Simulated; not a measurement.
Run report: CHOSSi (charge −1), single-point calculation

The run: single-point calculation of CHOSSi, charge −1. Method and program: RKS PBE0-D4/def2-TZVPPD.

The geometry comes from this level: PBE0-D4/def2-TZVPD.

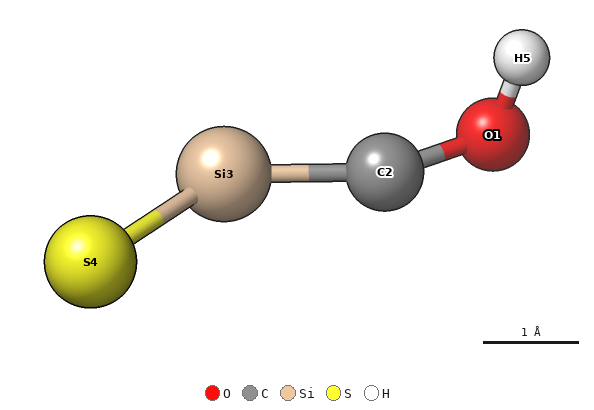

The input geometry (ball-and-stick view, seen at a tilt; atoms are numbered from 1 in the order of the input).

The input
```yaml
crystal:
  periodic: [false, false, false]
  atoms:
    - {symbol: O, position_ang: [1.007527, 1.384585, 0.287027]}
    - {symbol: C, position_ang: [0.338107, 0.230297, 0.228113]}
    - {symbol: Si, position_ang: [-0.437448, -0.961487, -0.690289]}
    - {symbol: S, position_ang: [-1.290922, -2.755430, -0.275501]}
    - {symbol: H, position_ang: [0.382735, 2.102035, 0.450651]}
basis:
  gaussian: {orbitals: "def2-TZVPPD.json"}
total_charge: -1
hamiltonian: {xc: pbe0, dispersion: d4}
output: {orbitals: {seedname: orbitals}}
```

Launched with:
```bash
dft run in.yaml --threads 2 --pin off --events-out ev --progress --plain --max-ram 4352MiB
```

Log
```
Functional definition: PBE0
  name "PBE0"
  cite "Adamo & Barone, J. Chem. Phys. 110, 6158 (1999) doi:10.1063/1.478522"
  cite "Perdew, Burke & Ernzerhof, Phys. Rev. Lett. 77, 3865 (1996) doi:10.1103/PhysRevLett.77.3865"
  parent pbe
  parameter a = 0.25
  parameter kappa = 0.804
  parameter beta = 0.06672455060314922
  exchange = (1 - a)*pbe_x(kappa = kappa, mu = beta*pi^2/3) + a*exact_x
  correlation = pbe_c(beta = beta)
1095 factors; their error is unknown
mean field evaluation 1: about -21802.2958 eV, gradient 2.0e1 eV
mean field evaluation 2: about -21802.1734 eV, gradient 2.2e1 eV
mean field evaluation 4: about -21803.5030 eV, gradient 1.4e0 eV
mean field evaluation 8: about -21803.5057 eV, gradient 1.5e-1 eV
mean field evaluation 16: about -21803.5613 eV, gradient 3.4e-4 eV
mean field -21803.56132342 eV, -801.2660996510 hartree, gradient 3.5e-5 eV, S^2 0.000000; 0 other end points of the search recorded, 0 dependent functions left out
reference -21803.56136277 eV, -801.2661010972 hartree; 23, 23 occupied and 170, 170 virtual orbitals, 1095 factors
Total energy: -21803.67699019 eV, -801.2703503263 hartree
```

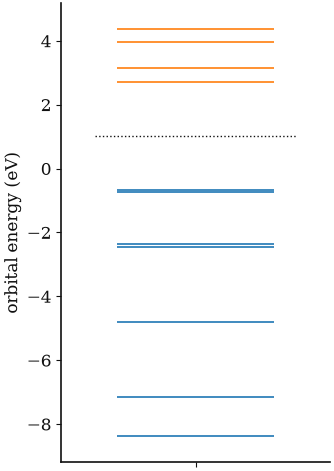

Orbital energies near the frontier; the dotted line parts filled from empty levels, and levels within 0.02 eV of each other stand side by side. Highest filled −0.68 eV, lowest empty 2.72 eV, 3.40 eV apart.

Results in brief

- outcome: converged
- total energy: −21803.6770 eV
- mean-field energy: −21803.5614 eV
- dispersion energy: −0.1156 eV
- SCF solution under orbital rotations: stable
- HOMO: −0.68 eV
- LUMO: 2.72 eV
- hardware: 2 threads of Arm Neoverse V2, 108 GiB of memory available, shared host
- wall time: 3.5 s (CPU time 6.7 s)
- peak memory: 0.38 GiB
